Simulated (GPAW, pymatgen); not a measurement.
# Which functional gets the lattice constants of Pd right?

Pd in the cubic space group Fm3̄m; a = 3.900 Å, as measured (Physical Review, Serie 3. B - Condensed Matter 48, 11685 (1993)). The cell and the atoms were relaxed at zero pressure with three functionals in GPAW.

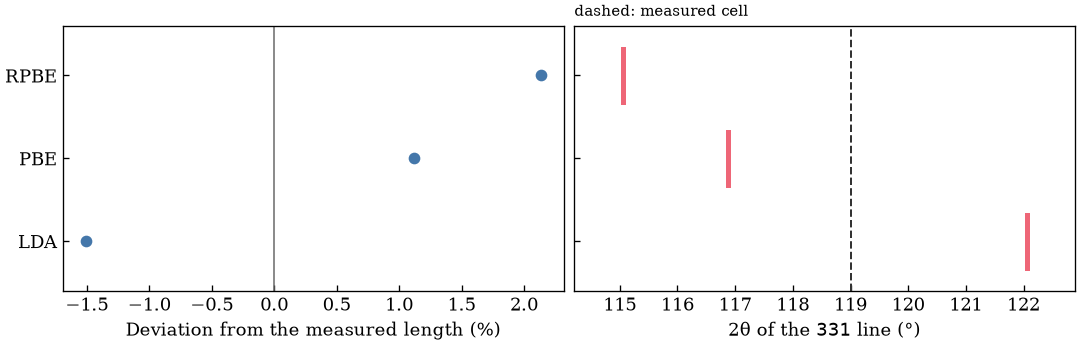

PBE comes closest to the measured volume (+3.4 %); LDA gives the smallest cell (−4.5 %) and RPBE the largest (+6.5 %). In a powder pattern that matters: with Cu Kα radiation (1.5418 Å) the (331) line stands at 119.00° for the measured cell and between 115.05° and 122.05° for the computed ones, a smaller cell giving the larger angle. The computed cells leave out thermal expansion and zero-point motion, which usually make a real cell slightly larger; the temperature of the measurement isn't recorded.

| functional | a (Å) | volume (%) |
| --- | --- | --- |
| measured | 3.900 |  |
| LDA | 3.841 | −4.5 |
| PBE | 3.944 | +3.4 |
| RPBE | 3.983 | +6.5 |

Run times and hardware (Pd), on shared hosts:

| program | run | level | atoms | k-mesh | cutoff | hardware | wall time |
| --- | --- | --- | --- | --- | --- | --- | --- |
| pymatgen | X-ray powder pattern | – | – | – | – | 4 threads of Arm Neoverse N1 | 2.9 s |
| GPAW | relaxation | LDA | 1 | 14×14×14 | 700 eV | 4 MPI ranks of Arm Neoverse N1 | 35 s |
| GPAW | relaxation | PBE | 1 | 14×14×14 | 700 eV | 4 MPI ranks of Arm Neoverse N1 | 29 s |
| GPAW | relaxation | RPBE | 1 | 14×14×14 | 700 eV | 4 MPI ranks of Arm Neoverse N1 | 38 s |
